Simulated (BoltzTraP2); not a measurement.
# InP: S against the chemical potential

InP, cubic, space group F4̄3m (No. 216); a = 5.861 Å. Bands from the unnamed code with LDA, interpolated and summed by BoltzTraP2 with a constant relaxation time.

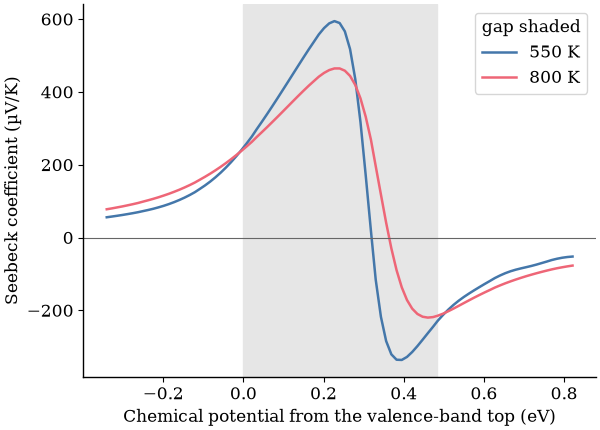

At 550 K S reaches 594 µV/K on the hole side of the gap and −336 µV/K on the electron side. It passes through zero at 0.32 eV, where the parts of holes and electrons cancel. The rule of Goldsmid and Sharp, E_g ≈ 2e|S|T at the largest |S|, gives 0.65 eV; the gap of these bands is 0.48 eV. The rule is rough where one side conducts better than the other, as here. LDA tends to make gaps too small, and the peaks with them. Spin–orbit coupling is left out; it would split the bands at the edges, which can change the curves for holes most.

Values given without a source come from calculations.

Wall times in the study that this comes from, which may hold more runs than are used here (LDA, InP, 2 atoms), all on 2 threads of Intel Xeon 6975P-C (Granite Rapids), shared host:

| program | run | k-mesh | cutoff | dense mesh | wall time |
| --- | --- | --- | --- | --- | --- |
| unnamed code | SCF | 10×10×10 | 420 eV | – | 1.7 s |
| unnamed code | SCF, dense-mesh levels and bands, from a saved state | 10×10×10 | 420 eV | 20×20×20 | 5.3 s |
| BoltzTraP2 | BoltzTraP2 interpolation and integration | – | – | 20×20×20 | 11 s |
